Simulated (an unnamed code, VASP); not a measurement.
# ZnS (Sphalerite) in two plane-wave programs, part 2 of 2

One calculation is typed for both programs; each brings its own data sets. How far apart do they land? The cell is taken from a series of VASP runs on this material, whose earlier steps may have relaxed, scaled or displaced it; both programs get it as it stands. Valence electrons are named where the data sets of a main pair hold unlike numbers.

VASP 6.6.1 and the unnamed code.

So far: Starting point; the unnamed code: band structure, HSE06; VASP: band structure, HSE06.

### Step 3. VASP: band structure, HSE06 (continued)

Level of this step: HSE06; plane waves and PAW (Zn, S) (VASP).

Numbers of over 12 decimals in the logs are rounded to 6 here.

From OUTCAR (step 3):

```text
ion  position               nearest neighbor table
   1  0.000  0.000  0.000-   2 2.34   2 2.34   2 2.34   2 2.34
   2  0.250  0.250  0.250-   1 2.34   1 2.34   1 2.34   1 2.34

  LATTYP: Found a face centered cubic cell.
 ALAT       =     5.4005997784

 Subroutine GETGRP returns: Found 24 space group operations
 (whereof 24 operations were pure point group operations)

The static configuration has the point symmetry T_d .

 Found     10 irreducible k-points:

   k-points           NKPTS =     10   k-points in BZ     NKDIM =    125   number of bands    NBANDS=     15

   dimension x,y,z NGX =    28 NGY =   28 NGZ =   28
   dimension x,y,z NGXF=    56 NGYF=   56 NGZF=   56

   ENCUT  =  400.0 eV  29.40 Ry    5.42 a.u.   6.23  6.23  6.23*2*pi/ulx,y,z

   NELECT =      18.0000    total number of electrons

 k-points in reciprocal lattice and weights: Automatic mesh
   0.00000000  0.00000000  0.00000000       0.008
   0.20000000  0.00000000  0.00000000       0.064
   0.40000000  0.00000000  0.00000000       0.064
   0.20000000  0.20000000  0.00000000       0.048
   0.40000000  0.20000000  0.00000000       0.192
  -0.40000000  0.20000000  0.00000000       0.192
  -0.20000000  0.20000000  0.00000000       0.096
   0.40000000  0.40000000  0.00000000       0.048
  -0.40000000  0.40000000  0.00000000       0.096
  -0.40000000  0.40000000  0.20000000       0.192

  exchange ACFDT corr.  =         0.00000000  see jH, gK, PRB 81, 115126

 average (electrostatic) potential at core
       1 -28.6721       2 -84.9255

 E-fermi :   1.6400

 k-point     1 :       0.0000    0.0000    0.0000
  band No.  band energies     occupation
    ...
      5      -6.0193      2.00000
      6      -6.0193      2.00000
      7       1.3912      2.00000
      8       1.3912      2.00000
      9       1.3912      2.00000
     10       4.7481      0.00000
     11       9.0917      0.00000
     12       9.0917      0.00000
     13       9.0917      0.00000
     14      14.6106      0.00000
    ...

 k-point     2 :       0.2000    0.0000    0.0000
  band No.  band energies     occupation
    ...
      5      -6.0206      2.00000
      6      -6.0206      2.00000
      7      -0.8949      2.00000
      8       1.0392      2.00000
      9       1.0392      2.00000
     10       6.0415      0.00000
     11       9.2321      0.00000
     12       9.6362      0.00000
     13       9.6362      0.00000
     14      13.6604      0.00000
    ...

 k-point     3 :       0.4000    0.0000    0.0000
  band No.  band energies     occupation
    ...
      5      -6.0011      2.00000
      6      -6.0010      2.00000
      7      -3.6520      2.00000
      8       0.5498      2.00000
      9       0.5498      2.00000
     10       6.0190      0.00000
     11       9.6619      0.00000
     12       9.6619      0.00000
     13      11.2590      0.00000
     14      14.6952      0.00000
    ...

  energy-cutoff  :      400.00
  volume of cell :       39.38
      direct lattice vectors                 reciprocal lattice vectors
     0.000000000  2.700299889  2.700299889    -0.185164619  0.185164619  0.185164619
     2.700299889  0.000000000  2.700299889     0.185164619 -0.185164619  0.185164619
     2.700299889  2.700299889  0.000000000     0.185164619  0.185164619 -0.185164619

 POSITION                                       TOTAL-FORCE (eV/Angst)
 -----------------------------------------------------------------------------------
      0.00000      0.00000      0.00000         0.000000      0.000000      0.000000
      1.35015      1.35015      1.35015        -0.000000     -0.000000     -0.000000
 -----------------------------------------------------------------------------------
    total drift:                               -0.000247     -0.000175     -0.000129

  FREE ENERGIE OF THE ION-ELECTRON SYSTEM (eV)
  ---------------------------------------------------
  free  energy   TOTEN  =        -8.3819090923 eV

  energy  without entropy=       -8.3819090923  energy(sigma->0) =       -8.38190909

 total charge
# of ion       s       p       d       tot
------------------------------------------
    1        0.486   0.473   9.837  10.796
    2        1.306   2.471   0.000   3.777
--------------------------------------------------
tot          1.792   2.944   9.837  14.573

[... 3 further parts left out ...]
```

The k-mesh is coarse for exact exchange; levels may shift by about 0.1 eV on a finer one.

### Step 4. Side by side

Known differences besides the potentials themselves: exact exchange at q = 0 is treated differently, which shows on coarse meshes; VASP keeps PBE cores, the unnamed code makes them for the functional; the cutoff is 420 eV in the unnamed code and 400 eV in VASP; VASP takes a coarser grid for exact exchange (PRECFOCK = Fast). Total energies have different zeros and are not compared.

The two programs side by side:

```csv
quantity,unnamed code,VASP,difference
gap over the path points (eV),3.369,3.357,+0.012
```

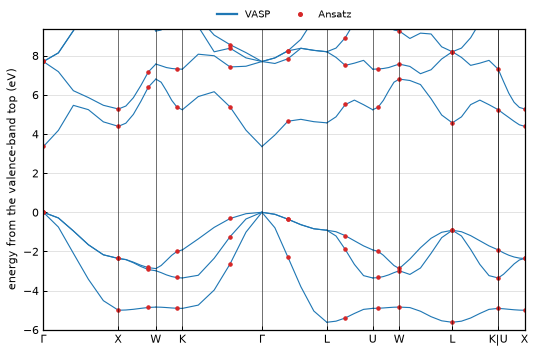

Bands from VASP (lines) and levels from the unnamed code (dots). Dots without a line are higher empty bands that the VASP plot leaves out.

Levels at points of the path, from each program's valence-band top (eV; 4 filled, then empty):

```csv
k (reciprocal lattice),unnamed code,VASP
0.000 0.000 0.000,-7.47 0.00 0.00 0.00 3.37 7.71 7.71,-7.41 0.00 0.00 0.00 3.36 7.70 7.70
0.500 0.000 0.500,-7.19 -5.00 -2.35 -2.35 4.40 5.29 12.58,-7.13 -5.00 -2.36 -2.36 4.39 5.28 12.59
0.500 0.200 0.700,-7.04 -4.85 -2.92 -2.82 6.40 7.18 9.77,-6.98 -4.86 -2.92 -2.83 6.40 7.17 9.77
0.400 0.350 0.750,-7.07 -4.89 -3.33 -1.99 5.38 7.32 10.56,-7.01 -4.90 -3.34 -2.00 5.37 7.32 10.58
0.150 0.150 0.300,-7.46 -2.63 -1.24 -0.32 5.39 7.42 8.39,-7.39 -2.64 -1.24 -0.32 5.38 7.42 8.38
0.200 0.200 0.200,-7.47 -2.28 -0.35 -0.35 4.66 7.84 8.25,-7.41 -2.29 -0.35 -0.35 4.65 7.84 8.24
0.550 0.400 0.550,-7.19 -5.39 -1.89 -1.19 5.51 7.50 8.91,-7.13 -5.40 -1.90 -1.19 5.50 7.50 8.91
0.600 0.250 0.650,-7.07 -4.89 -3.33 -1.99 5.38 7.32 10.56,-7.01 -4.90 -3.34 -2.00 5.37 7.32 10.58
0.500 0.250 0.750,-7.03 -4.83 -2.98 -2.86 6.80 7.58 9.26,-6.96 -4.84 -2.99 -2.87 6.80 7.57 9.26
0.500 0.500 0.500,-7.24 -5.60 -0.91 -0.91 4.58 8.20 8.20,-7.17 -5.62 -0.92 -0.92 4.57 8.20 8.20
```

Among the levels compared at these points, filled levels agree within 62 meV and empty ones within 24 meV.

### Step 5. Results

- largest difference of a filled level at the path points (band structure, HSE06): 62 meV

**Reading.** The largest difference of a filled level at the path points is 62 meV (band structure, HSE06), within the 80 meV picked in this series as the mark of a large difference. How closely two codes agree says nothing of how well the functional describes the real material.

What the underlying runs cost (SCF and bands, HSE06, ZnS, 2 atoms, k-mesh 5×5×5), on shared hosts:

| program | cutoff | hardware | wall time |
| --- | --- | --- | --- |
| VASP | 400 eV | 2 MPI ranks of AMD EPYC 9R45 (Zen 5) | not given |
| unnamed code | 420 eV | 4 threads of Arm Neoverse V1 | 20 s |

[Lines on the potential files, build, host, timing and source positions are cut from VASP's logs without a mark.]

[Logs are printed without paths, hosts, clocks, repeated set-up lines and the standing remarks that a program may print on its own settings, such as how far it seeks lower states.]

[Hosts, paths, dates, database ids (printed as entryN), source tags and the programs' standing remarks are cut or masked in the printed files.]
